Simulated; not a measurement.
# CH5ClGeSe: one molecule under many settings

Aim: run CH5ClGeSe under a spread of inputs, and see what each costs and gives.

Computed with an electronic-structure code, Gaussian basis. Level: the settings change from run to run.

**1. The relaxed structure**

An earlier PBE0-D4 in a triple-zeta def2 set relaxation fixed the geometry.

SMILES `[CH3][GeH]([Cl])[SeH]`, 9 atoms, charge 0, spin multiplicity 1.

Atoms are counted from 1 here; the program's logs count them from 0.

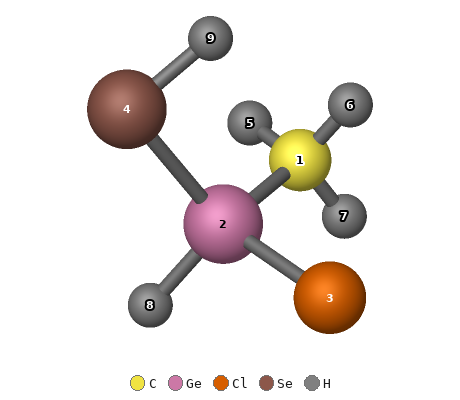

The structure; carbon yellow, germanium pink, chlorine orange, selenium brown, hydrogen grey; atoms are numbered from 1 in the order of the file.

**2. r2SCANh/cc-pVTZ-DK**

This run has high accuracy.

in.yaml

```yaml
crystal:
  periodic: [false, false, false]
  atoms:
    - {symbol: C, position_ang: [0.007973, 0.627789, -1.078859]}
    - {symbol: Ge, position_ang: [0.311673, -0.744615, 0.256596]}
    - {symbol: Cl, position_ang: [2.229260, -0.308263, 1.163246]}
    - {symbol: Se, position_ang: [-1.371017, -0.785505, 1.890180]}
    - {symbol: H, position_ang: [-0.939474, 0.443736, -1.586265]}
    - {symbol: H, position_ang: [-0.024017, 1.604098, -0.595313]}
    - {symbol: H, position_ang: [0.823146, 0.615261, -1.803172]}
    - {symbol: H, position_ang: [0.405788, -2.175770, -0.289909]}
    - {symbol: H, position_ang: [-1.354734, 0.677070, 2.026295]}
basis:
  gaussian: {orbitals: cc-pVTZ-DK}
hamiltonian: {xc: {name: r2SCANh}}
accuracy: high
```

Command:

```console
$ dft run in.yaml --threads 4 --pin off --events-out ev --progress --plain --max-ram 10444MiB
```

Standard output:

```text
Functional definition: r2SCANh
  name "r2SCANh"
  cite "Bursch, Neugebauer, Ehlert & Grimme, J. Chem. Phys. 156, 134105 (2022) doi:10.1063/5.0086040"
  cite "Furness, Kaplan, Ning, Perdew & Sun, J. Phys. Chem. Lett. 11, 8208 (2020) doi:10.1021/acs.jpclett.0c02405"
  cite "Furness, Kaplan, Ning, Perdew & Sun, J. Phys. Chem. Lett. 11, 9248 (2020) doi:10.1021/acs.jpclett.0c03077"
  parent r2scan
  parameter a = 0.1
  parameter k0 = 0.174
  parameter k1 = 0.065
  parameter a1 = 4.9479
  exchange = (1 - a)*r2scan_x(k0 = k0, k1 = k1, a1 = a1) + a*exact_x
  correlation = r2scan_c
3681 factors; integrals over basis functions are off by at most 4.6e-9 eV
mean field evaluation 1: about -136906.8968 eV, gradient 5.2e1 eV
mean field evaluation 2: about -136902.6149 eV, gradient 6.2e1 eV
mean field evaluation 4: about -136912.7366 eV, gradient 3.4e0 eV
mean field evaluation 8: about -136912.7963 eV, gradient 2.5e-1 eV
mean field evaluation 16: about -136912.7964 eV, gradient 7.0e-5 eV
mean field -136912.79643088 eV, -5031.4524660084 hartree, gradient 6.0e-8 eV, S^2 0.000000; 0 other end points of the search recorded, 0 dependent functions left out
reference -136912.79643166 eV, -5031.4524660368 hartree; 47, 47 occupied and 173, 173 virtual orbitals, 3681 factors
Total energy: -136912.79643166 eV, -5031.4524660368 hartree
Relativity: scalar
```

It took 26 s on 4 threads of Arm Neoverse V1, shared host; peak memory 1.6 GiB.

**3. revPBE0/aug-cc-pVTZ**

This run has charge -1, multiplicity 2.

Changes to in.yaml since step 2:

```diff
@@ -13,4 +13,6 @@
 basis:
-  gaussian: {orbitals: cc-pVTZ-DK}
-hamiltonian: {xc: {name: r2SCANh}}
-accuracy: high
+  gaussian: {orbitals: aug-cc-pVTZ}
+total_charge: -1
+magnetization: {spin_polarized: true, initial_magnetization: 1}
+hamiltonian: {xc: {name: revPBE0}}
+output: {forces: true}
```

Launched as before.

Standard output (excerpt; [...] marks lines left out):

```text
Functional definition: revPBE0
  name "revPBE0"
  cite "Zhang & Yang, Phys. Rev. Lett. 80, 890 (1998) doi:10.1103/PhysRevLett.80.890"
  cite "Adamo & Barone, J. Chem. Phys. 110, 6158 (1999) doi:10.1063/1.478522"
  cite "Perdew, Burke & Ernzerhof, Phys. Rev. Lett. 77, 3865 (1996) doi:10.1103/PhysRevLett.77.3865"
[...]
1868 factors; their error is unknown
[...]
mean field -135503.65979462 eV, -4979.6676497727 hartree, gradient 3.2e-7 eV, S^2 0.750083; 10 other end points of the search recorded, 0 dependent functions left out
[...]
reference -135503.65983265 eV, -4979.6676511704 hartree; 48, 47 occupied and 281, 282 virtual orbitals, 1868 factors
Total energy: -135503.65983265 eV, -4979.6676511704 hartree
Atom 0 at     0.007973     0.627789    -1.078859 Å, force     0.030765     0.016997    -0.002890 eV/Å
Atom 1 at     0.311673    -0.744615     0.256596 Å, force    -0.340166     0.080740    -0.280761 eV/Å
Atom 2 at     2.229260    -0.308263     1.163246 Å, force     0.421215    -0.013063     0.190188 eV/Å
Atom 3 at    -1.371017    -0.785505     1.890180 Å, force    -0.134388    -0.342302     0.172601 eV/Å
Atom 4 at    -0.939474     0.443736    -1.586265 Å, force    -0.033265     0.005160    -0.040651 eV/Å
Atom 5 at    -0.024017     1.604098    -0.595313 Å, force    -0.028996     0.016468    -0.000751 eV/Å
Atom 6 at     0.823146     0.615261    -1.803172 Å, force     0.044382    -0.001504    -0.087191 eV/Å
Atom 7 at     0.405788    -2.175770    -0.289909 Å, force     0.056540    -0.032261     0.032516 eV/Å
Atom 8 at    -1.354734     0.677070     2.026295 Å, force    -0.016086     0.269764     0.016939 eV/Å
Dipole moment:     0.470250    -1.171063     1.138682 e Å
```

It took 2.4 min on 4 threads of Arm Neoverse V1, shared host; peak memory 2.8 GiB.

Largest force 0.462 eV/Å, ⟨S²⟩ 0.750.

**4. PBE0/x2c-TZVPPall**

Options: the search for lower states set to light.

Changes to in.yaml since step 3:

```diff
@@ -13,6 +13,5 @@
 basis:
-  gaussian: {orbitals: aug-cc-pVTZ}
-total_charge: -1
-magnetization: {spin_polarized: true, initial_magnetization: 1}
-hamiltonian: {xc: {name: revPBE0}}
+  gaussian: {orbitals: x2c-TZVPPall}
+hamiltonian: {xc: {name: PBE0}}
+scf: {lower_state_search: light}
 output: {forces: true}
```

Same command.

Standard output (excerpt; [...] marks lines left out):

```text
Functional definition: PBE0
  name "PBE0"
  cite "Adamo & Barone, J. Chem. Phys. 110, 6158 (1999) doi:10.1063/1.478522"
  cite "Perdew, Burke & Ernzerhof, Phys. Rev. Lett. 77, 3865 (1996) doi:10.1103/PhysRevLett.77.3865"
  parent pbe
[...]
1621 factors; their error is unknown
[...]
mean field -136895.25626050 eV, -5030.8078766360 hartree, gradient 3.3e-5 eV, S^2 0.000000; 0 other end points of the search recorded, 0 dependent functions left out
[...]
reference -136895.25629077 eV, -5030.8078777484 hartree; 47, 47 occupied and 192, 192 virtual orbitals, 1621 factors
Total energy: -136895.25629077 eV, -5030.8078777484 hartree
Relativity: scalar
Atom 0 at     0.007973     0.627789    -1.078859 Å, force     0.008489     0.009481    -0.011063 eV/Å
Atom 1 at     0.311673    -0.744615     0.256596 Å, force    -0.069904    -0.009826    -0.050872 eV/Å
Atom 2 at     2.229260    -0.308263     1.163246 Å, force     0.020449    -0.006246     0.003323 eV/Å
Atom 3 at    -1.371017    -0.785505     1.890180 Å, force     0.025265     0.036892    -0.018074 eV/Å
Atom 4 at    -0.939474     0.443736    -1.586265 Å, force     0.022644    -0.010322     0.023382 eV/Å
Atom 5 at    -0.024017     1.604098    -0.595313 Å, force     0.003928    -0.036093    -0.001294 eV/Å
Atom 6 at     0.823146     0.615261    -1.803172 Å, force    -0.016363    -0.011913     0.025795 eV/Å
Atom 7 at     0.405788    -2.175770    -0.289909 Å, force    -0.002325     0.086660     0.042992 eV/Å
Atom 8 at    -1.354734     0.677070     2.026295 Å, force     0.007817    -0.058632    -0.014190 eV/Å
Dipole moment:    -0.273701     0.150172    -0.386460 e Å
```

It took 6 s on 4 threads of Arm Neoverse V1, shared host; peak memory 0.88 GiB.

Largest force 0.097 eV/Å, dipole 2.39 D.

**5. wB97X/def2-SVP**

Changes to in.yaml since step 4:

```diff
@@ -13,5 +13,4 @@
 basis:
-  gaussian: {orbitals: x2c-TZVPPall}
-hamiltonian: {xc: {name: PBE0}}
-scf: {lower_state_search: light}
+  gaussian: {orbitals: def2-SVP}
+hamiltonian: {xc: {name: wB97X}}
 output: {forces: true}
```

Launched as before.

Standard output (excerpt; [...] marks lines left out):

```text
Functional definition: wB97X
  name "wB97X"
  cite "Chai & Head-Gordon, J. Chem. Phys. 128, 084106 (2008) doi:10.1063/1.2834918"
  cite "Becke, J. Chem. Phys. 107, 8554 (1997) doi:10.1063/1.475007"
[...]
  # The coefficients of nought are those of the uniform gas.
[...]
      + exact_x_lr(omega)
[...]
      + integral(e_c_pw_opposite_spin*poly(b97_u_opposite, 1, cos1, cos2, cos3, cos4))
1185 factors; integrals over basis functions are off by at most 1.3e-3 eV
291 factors; integrals over basis functions are off by at most 4.8e-6 eV
[...]
mean field -135493.30671549 eV, -4979.2871811324 hartree, gradient 3.7e-5 eV, S^2 0.000000; 0 other end points of the search recorded, 0 dependent functions left out
[...]
reference -135493.30668800 eV, -4979.2871801222 hartree; 47, 47 occupied and 74, 74 virtual orbitals, 1185 factors
Total energy: -135493.30668800 eV, -4979.2871801222 hartree
Atom 0 at     0.007973     0.627789    -1.078859 Å, force     0.042977    -0.341478     0.304333 eV/Å
Atom 1 at     0.311673    -0.744615     0.256596 Å, force    -0.082410    -0.054121    -0.003006 eV/Å
Atom 2 at     2.229260    -0.308263     1.163246 Å, force     0.066021     0.022999     0.035253 eV/Å
Atom 3 at    -1.371017    -0.785505     1.890180 Å, force     0.067174     0.075224    -0.085883 eV/Å
Atom 4 at    -0.939474     0.443736    -1.586265 Å, force    -0.272187    -0.028902    -0.166597 eV/Å
Atom 5 at    -0.024017     1.604098    -0.595313 Å, force    -0.009053     0.302953     0.119797 eV/Å
Atom 6 at     0.823146     0.615261    -1.803172 Å, force     0.221581     0.019419    -0.219304 eV/Å
Atom 7 at     0.405788    -2.175770    -0.289909 Å, force    -0.016860     0.046657    -0.003560 eV/Å
Atom 8 at    -1.354734     0.677070     2.026295 Å, force    -0.017244    -0.042752     0.018966 eV/Å
Dipole moment:    -0.261772     0.177496    -0.401599 e Å
```

Run time: 4.7 s. Hardware: 4 threads of Arm Neoverse V1, shared host; peak memory 0.39 GiB.

Largest force 0.459 eV/Å, dipole 2.46 D.

**6. wB97X-V/aug-cc-pVTZ**

This run has high accuracy.

Changes to in.yaml since step 5:

```diff
@@ -13,4 +13,5 @@
 basis:
-  gaussian: {orbitals: def2-SVP}
-hamiltonian: {xc: {name: wB97X}}
+  gaussian: {orbitals: aug-cc-pVTZ}
+hamiltonian: {xc: {name: wB97X-V}}
+accuracy: high
 output: {forces: true}
```

Same command.

Standard output (excerpt; [...] marks lines left out):

```text
Functional definition: wB97X-V
  name "wB97X-V"
  cite "Mardirossian & Head-Gordon, Phys. Chem. Chem. Phys. 16, 9904 (2014) doi:10.1039/C3CP54374A"
  cite "Becke, J. Chem. Phys. 107, 8554 (1997) doi:10.1063/1.475007"
  cite "Vydrov & Van Voorhis, J. Chem. Phys. 133, 244103 (2010) doi:10.1063/1.3521275"
[...]
      + integral(e_c_pw_opposite_spin*poly(b97_u_opposite, cos0, cos1)) + vv10(b, c)
4904 factors; integrals over basis functions are off by at most 4.3e-9 eV
805 factors; integrals over basis functions are off by at most 2.2e-9 eV
[...]
mean field -135501.37431022 eV, -4979.5836597705 hartree, gradient 4.6e-8 eV, S^2 0.000000; 0 other end points of the search recorded, 0 dependent functions left out
[...]
reference -135501.37430990 eV, -4979.5836597584 hartree; 47, 47 occupied and 282, 282 virtual orbitals, 4904 factors
Total energy: -135501.37430990 eV, -4979.5836597584 hartree
Atom 0 at     0.007973     0.627789    -1.078859 Å, force     0.018589    -0.071173     0.068770 eV/Å
Atom 1 at     0.311673    -0.744615     0.256596 Å, force    -0.077384    -0.092090    -0.028435 eV/Å
Atom 2 at     2.229260    -0.308263     1.163246 Å, force    -0.006051     0.001759     0.013557 eV/Å
Atom 3 at    -1.371017    -0.785505     1.890180 Å, force     0.084153     0.117928    -0.054881 eV/Å
Atom 4 at    -0.939474     0.443736    -1.586265 Å, force    -0.017807     0.005774    -0.018555 eV/Å
Atom 5 at    -0.024017     1.604098    -0.595313 Å, force    -0.003479     0.029656     0.003996 eV/Å
Atom 6 at     0.823146     0.615261    -1.803172 Å, force     0.007054     0.007458    -0.019608 eV/Å
Atom 7 at     0.405788    -2.175770    -0.289909 Å, force     0.006826     0.091426     0.030046 eV/Å
Atom 8 at    -1.354734     0.677070     2.026295 Å, force    -0.011902    -0.090739     0.005110 eV/Å
Dipole moment:    -0.271307     0.149110    -0.398733 e Å
```

Run time: 2.1 min. Hardware: 4 threads of Arm Neoverse V1, shared host; peak memory 4.6 GiB.

Largest force 0.155 eV/Å, dipole 2.42 D.

(Part 1 of 2 ends here.)
